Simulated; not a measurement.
# CHBGe (singlet): from Hartree-Fock to the top rungs at a displaced geometry (v1), cc-pVDZ, part 2 of 2

Gaussian basis; cc-pVDZ, core rule «outside noble gas», up to 16 orbitals frozen. The steps go on from the part before.

## (8) CCSDT(Q) on UHF

File in.yaml:

```yaml
crystal:
  periodic: [false, false, false]
  atoms:
    - {symbol: C, position_ang: [-0.034814, -0.611746, 1.162002]}
    - {symbol: B, position_ang: [-0.035647, 0.464198, 2.150093]}
    - {symbol: Ge, position_ang: [0.012317, 0.022349, -0.487248]}
    - {symbol: H, position_ang: [-0.090460, 0.700090, -1.793203]}
basis:
  gaussian: {orbitals: cc-pVDZ}
magnetization: {spin_polarized: true, initial_magnetization: 0}
correlation: {method: ccsdt_q, electrons: outside_noble_gas}
```

Launch:

```console
dft run in.yaml --threads 1 --pin off --events-out ev --progress --plain --max-ram 2393MiB
```

Log, cut to the lines that bear on the results:

```text
Functional definition: HF
  name "HF"
  cite "Fock, Z. Phys. 61, 126 (1930) doi:10.1007/BF01340294"
  parent pbe
[...]
1162 factors; integrals over basis functions are off by at most 1.8e-7 eV
[...]
mean field -58184.24195209 eV, -2138.2314530436 hartree, gradient 2.8e-6 eV, S^2 1.256253; 21 other end points of the search recorded, 0 dependent functions left out
determinant -58184.24195209 eV, -2138.2314530436 hartree, with singles and doubles -58192.29761765 eV, -2138.5274932925 hartree
determinant -58183.96235334 eV, -2138.2211779789 hartree, with singles and doubles -58191.85254610 eV, -2138.5111372149 hartree
determinant -58183.94119882 eV, -2138.2204005648 hartree, with singles and doubles -58192.05487387 eV, -2138.5185726233 hartree
determinant -58183.91533371 eV, -2138.2194500396 hartree, with singles and doubles -58192.34243849 eV, -2138.5291404281 hartree
[...]
determinant -58183.96235334 eV, -2138.2211779789 hartree, with singles and doubles -58192.18795325 eV, -2138.5234632002 hartree
determinant -58183.94119882 eV, -2138.2204005648 hartree, with singles and doubles -58192.28157216 eV, -2138.5269036318 hartree
determinant -58183.91533371 eV, -2138.2194500396 hartree, with singles and doubles -58192.42945116 eV, -2138.5323380848 hartree
16 core orbitals not correlated: weight in the atoms' cores, before any rotation towards them, 0.999 or more for the frozen orbitals, at most 0.001 for the correlated occupied ones
reference -58183.91533371 eV, -2138.2194500397 hartree; 6, 6 occupied and 38, 38 virtual orbitals, 1162 factors
second order -7.11755265 eV of doubles, -0.00000000 eV of singles
cycle   1  -7.41645035 eV  change   -3.0e-1 eV  update   1.7e-1
[...]
cycle  33  -9.22800829 eV  change   -1.6e-7 eV  update   7.4e-7
perturbative correction -0.13007787 eV, -0.0047802734 hartree
Total energy: -58193.27341987 eV, -2138.5633533630 hartree
```

Wall time 3.4 min (1 thread of Arm Neoverse V1, shared host); peak memory 0.68 GiB.

From the report: ⟨S²⟩ of the determinant 0.879 (pure singlet: 0.00); correlation -9.3581 eV; T1 0.131; largest double amplitude 0.12. The determinant of CCSDT(Q) (⟨S²⟩ 0.88) is far from a pure spin state, so its energy mixes those of several spin states; high orders of coupled cluster remove much of that, low ones don't.

## (9) CASSCF and MRCISD+Q, 8 electrons in 8 orbitals

in.yaml, as its differences from that of step 8:

```diff
@@ -9,3 +9,2 @@
   gaussian: {orbitals: cc-pVDZ}
-magnetization: {spin_polarized: true, initial_magnetization: 0}
-correlation: {method: ccsdt_q, electrons: outside_noble_gas}
+correlation: {method: fic_mrcisd_q, electrons: outside_noble_gas, active_space: {window: {electrons: 8, orbitals: 8}}}
```

Same command.

Log, cut to the lines that bear on the results:

```text
Functional definition: HF
  name "HF"
  cite "Fock, Z. Phys. 61, 126 (1930) doi:10.1007/BF01340294"
  parent pbe
[...]
637 factors; integrals over basis functions are off by at most 1.1e-3 eV
[...]
mean field -58183.70337048 eV, -2138.2116605346 hartree, gradient 9.6e-6 eV, S^2 0.000000; 3 other end points of the search recorded, 0 dependent functions left out; unrestricted orbitals would lower it
reference -58183.70337048 eV, -2138.2116605346 hartree; 22, 22 occupied and 38, 38 virtual orbitals, 637 factors
state -58187.09370830 eV, -2138.3362531514 hartree
contracted CI cycle   1: correlation 0.00000000 eV, 0.0000000000 hartree, residual 1.73e1 eV
contracted CI cycle   2: correlation -4.88060145 eV, -0.1793587950 hartree, residual 4.01e0 eV
contracted CI cycle   3: correlation -5.18358889 eV, -0.1904933782 hartree, residual 1.41e0 eV
[...]
contracted CI cycle   4: correlation -5.31666875 eV, -0.1953839728 hartree, residual 4.83e-1 eV
contracted CI cycle   5: correlation -5.32108394 eV, -0.1955462281 hartree, residual 2.06e-1 eV
contracted CI cycle   6: correlation -5.32187632 eV, -0.1955753476 hartree, residual 8.71e-2 eV
contracted CI cycle   7: correlation -5.32201862 eV, -0.1955805769 hartree, residual 3.65e-2 eV
contracted CI cycle   8: correlation -5.32204265 eV, -0.1955814601 hartree, residual 1.46e-2 eV
contracted CI cycle   9: correlation -5.32204642 eV, -0.1955815984 hartree, residual 5.73e-3 eV
contracted CI cycle  10: correlation -5.32204700 eV, -0.1955816197 hartree, residual 2.03e-3 eV
contracted CI cycle  11: correlation -5.32204707 eV, -0.1955816224 hartree, residual 7.31e-4 eV
state -58187.05905259 eV, -2138.3349795776 hartree; corrected -58192.96799507 eV, -2138.5521292083 hartree
state -58187.09370830 eV, -2138.3362531514 hartree; corrected -58192.96809929 eV, -2138.5521330383 hartree
[...]
Total energy: -58192.96809929 eV, -2138.5521330383 hartree
```

Wall time 27 s (1 thread of Arm Neoverse V1, shared host); peak memory 0.31 GiB.

From the report: 4,900 determinants; active occupations 1.98, 1.96, 1.92, 1.91, 0.09, 0.09, 0.04, 0.01.

## (10) CASSCF and MRCISD+Q(relaxed), 8 electrons in 8 orbitals

in.yaml, as its differences from that of step 9:

```diff
@@ -9,2 +9,2 @@
   gaussian: {orbitals: cc-pVDZ}
-correlation: {method: fic_mrcisd_q, electrons: outside_noble_gas, active_space: {window: {electrons: 8, orbitals: 8}}}
+correlation: {method: fic_mrcisd_q_relaxed, electrons: outside_noble_gas, active_space: {window: {electrons: 8, orbitals: 8}}}
```

Launched as before.

Log, cut to the lines that bear on the results:

```text
Functional definition: HF
  name "HF"
  cite "Fock, Z. Phys. 61, 126 (1930) doi:10.1007/BF01340294"
  parent pbe
[...]
637 factors; integrals over basis functions are off by at most 1.1e-3 eV
[...]
mean field -58183.70337048 eV, -2138.2116605346 hartree, gradient 9.6e-6 eV, S^2 0.000000; 3 other end points of the search recorded, 0 dependent functions left out; unrestricted orbitals would lower it
reference -58183.70337048 eV, -2138.2116605346 hartree; 22, 22 occupied and 38, 38 virtual orbitals, 637 factors
state -58187.09370830 eV, -2138.3362531514 hartree
contracted CI cycle   1: correlation -0.00000000 eV, -0.0000000000 hartree, residual 1.73e1 eV
contracted CI cycle   2: correlation -4.88060145 eV, -0.1793587950 hartree, residual 4.17e0 eV
contracted CI cycle   3: correlation -5.19378997 eV, -0.1908682609 hartree, residual 1.93e0 eV
[...]
contracted CI cycle   8: correlation -5.38167791 eV, -0.1977730153 hartree, residual 1.16e-1 eV
contracted CI cycle   9: correlation -5.38194411 eV, -0.1977827979 hartree, residual 6.19e-2 eV
contracted CI cycle  10: correlation -5.38202766 eV, -0.1977858683 hartree, residual 3.23e-2 eV
contracted CI cycle  11: correlation -5.38204783 eV, -0.1977866096 hartree, residual 1.75e-2 eV
contracted CI cycle  12: correlation -5.38205352 eV, -0.1977868189 hartree, residual 9.50e-3 eV
contracted CI cycle  13: correlation -5.38205523 eV, -0.1977868814 hartree, residual 5.01e-3 eV
contracted CI cycle  14: correlation -5.38205574 eV, -0.1977869005 hartree, residual 2.45e-3 eV
contracted CI cycle  15: correlation -5.38205586 eV, -0.1977869047 hartree, residual 1.17e-3 eV
state -58187.05905259 eV, -2138.3349795776 hartree; corrected -58193.06064771 eV, -2138.5555341301 hartree
state -58187.09370830 eV, -2138.3362531514 hartree; corrected -58193.06558889 eV, -2138.5557157152 hartree
[...]
Total energy: -58193.06558889 eV, -2138.5557157152 hartree
```

Run time: 32 s. Hardware: 1 thread of Arm Neoverse V1, shared host; peak memory 0.31 GiB.

From the report: 4,900 determinants; active occupations 1.98, 1.96, 1.92, 1.91, 0.09, 0.09, 0.04, 0.01.

## (11) CASSCF and NEVPT2, 8 electrons in 8 orbitals

in.yaml, as its differences from that of step 10:

```diff
@@ -9,2 +9,2 @@
   gaussian: {orbitals: cc-pVDZ}
-correlation: {method: fic_mrcisd_q_relaxed, electrons: outside_noble_gas, active_space: {window: {electrons: 8, orbitals: 8}}}
+correlation: {method: sc_nevpt2, electrons: outside_noble_gas, active_space: {window: {electrons: 8, orbitals: 8}}}
```

Same command.

Log, cut to the lines that bear on the results:

```text
Functional definition: HF
  name "HF"
  cite "Fock, Z. Phys. 61, 126 (1930) doi:10.1007/BF01340294"
  parent pbe
[...]
637 factors; integrals over basis functions are off by at most 1.1e-3 eV
[...]
mean field -58183.70337048 eV, -2138.2116605346 hartree, gradient 9.6e-6 eV, S^2 0.000000; 3 other end points of the search recorded, 0 dependent functions left out; unrestricted orbitals would lower it
reference -58183.70337048 eV, -2138.2116605346 hartree; 22, 22 occupied and 38, 38 virtual orbitals, 637 factors
state -58187.09370830 eV, -2138.3362531514 hartree
state -58187.09370830 eV, -2138.3362531514 hartree; corrected -58191.45680901 eV, -2138.4965941448 hartree
state -58187.05905259 eV, -2138.3349795776 hartree
state -58187.05905259 eV, -2138.3349795776 hartree; corrected -58191.61509691 eV, -2138.5024111180 hartree
state -58187.05905259 eV, -2138.3349795776 hartree; corrected -58191.61509691 eV, -2138.5024111180 hartree
WARN: the results are in doubt because another end's mean lies 0.035 eV lower, and its corrected mean 0.158 eV higher
Total energy: -58191.61509691 eV, -2138.5024111180 hartree
In doubt: another end's mean lies 0.035 eV lower, and its corrected mean 0.158 eV higher
```

Wall time 21 s (1 thread of Arm Neoverse V1, shared host).

From the report: 4,900 determinants; active occupations 1.96, 1.92, 1.90, 1.89, 0.11, 0.10, 0.07, 0.05. The program marks this result as in doubt; its last lines say why.

## (12) All levels against the top one

No level here is safe as a reference; RCCSDT(Q) serves as a yardstick only. Rows without a time are mean-field rows or come out of runs for another level: lower rungs of the coupled-cluster runs, CASSCF and MRCISD of the multireference runs, or the Hartree-Fock search.

Differences are taken before rounding.

```csv
method,energy from the lowest RHF (meV),from RCCSDT(Q) (meV),time
RHF,0.0,+9558.7,
RMP2,-8126.5,+1432.2,
UMP2,-7329.4,+2229.4,
RCCSD,-8770.9,+787.8,
UCCSD,-8725.9,+832.8,
RCCSD(T),-9425.6,+133.1,2.4 s
UCCSD(T),-9349.8,+208.9,39 s
BCCD(T),-9421.9,+136.8,2.6 s
RCCSDT,-9449.6,+109.1,
UCCSDT,-9440.0,+118.8,
RCCSDT(Q),-9558.7,0,39 s
UCCSDT(Q),-9570.0,-11.3,3.4 min
CASSCF frontier,-3390.3,+6168.4,
MRCISD frontier,-8625.8,+933.0,
MRCISD+Q frontier,-9264.7,+294.0,27 s
MRCISD+Q(relaxed) frontier,-9362.2,+196.5,32 s
```

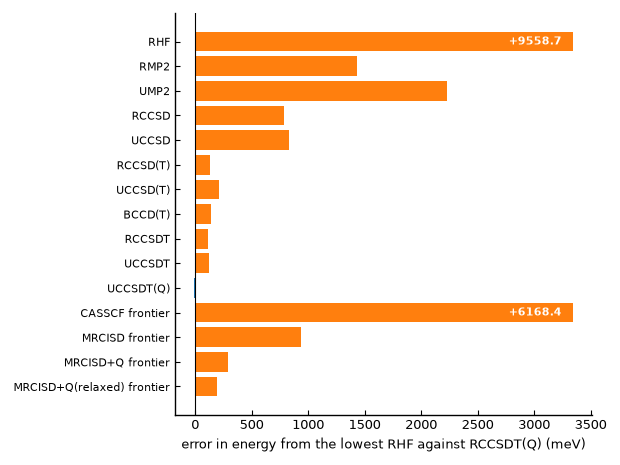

Deviations from RCCSDT(Q), method by method. Bars with a number in them are cut short.

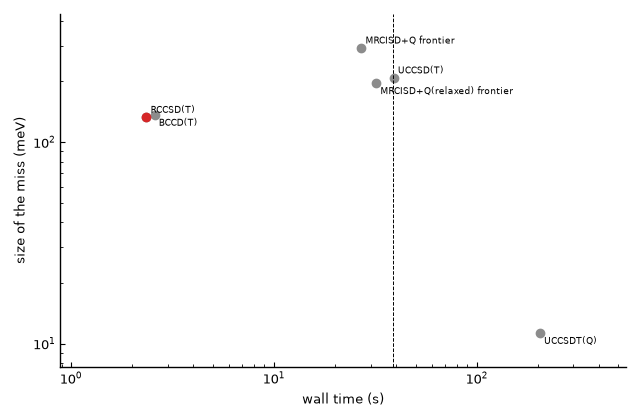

Miss against cost. Red marks the levels that no quicker level drawn beats (of those quicker than the yardstick), and the dashed line is the time of RCCSDT(Q). Times are from a shared host.

Not comparable, so not listed: CISD; CASSCF and NEVPT2, 8 electrons in 8 orbitals (they don't share determinant, frozen orbitals or solution with the rows shown, or repeat one).

Left out of the table: UHF (another determinant or state than the rows shown).

## (13) Summary of results

The summary covers parts 1 to 2.

| quantity | value |
| --- | --- |
| RCCSDT(Q) from the RHF energy | -9.5587 eV |
| RMP2 from RCCSDT(Q) | +1432.2 meV |
| UMP2 from RCCSDT(Q) | +2229.4 meV |
| RCCSD from RCCSDT(Q) | +787.8 meV |
| RCCSD(T) from RCCSDT(Q) | +133.1 meV |
| UCCSD(T) from RCCSDT(Q) | +208.9 meV |
| UCCSDT(Q) from RCCSDT(Q) | -11.3 meV |
| MRCISD+Q frontier from RCCSDT(Q) | +294.0 meV |
| MRCISD+Q(relaxed) frontier from RCCSDT(Q) | +196.5 meV |
| T1 diagnostic | 0.060 |

In words: RCCSD(T) lands +133.1 meV from the yardstick (1.4 % of the correlation energy). CCSD(T) misses by +133.1 meV on the restricted determinant and by +208.9 meV on the unrestricted one; the two need not hold the same state or core. Coupled cluster took another determinant than the lowest Hartree-Fock one. Warnings: restricted reference is unstable; spin contamination; coupled cluster took another determinant than the lowest; large T1 diagnostic.
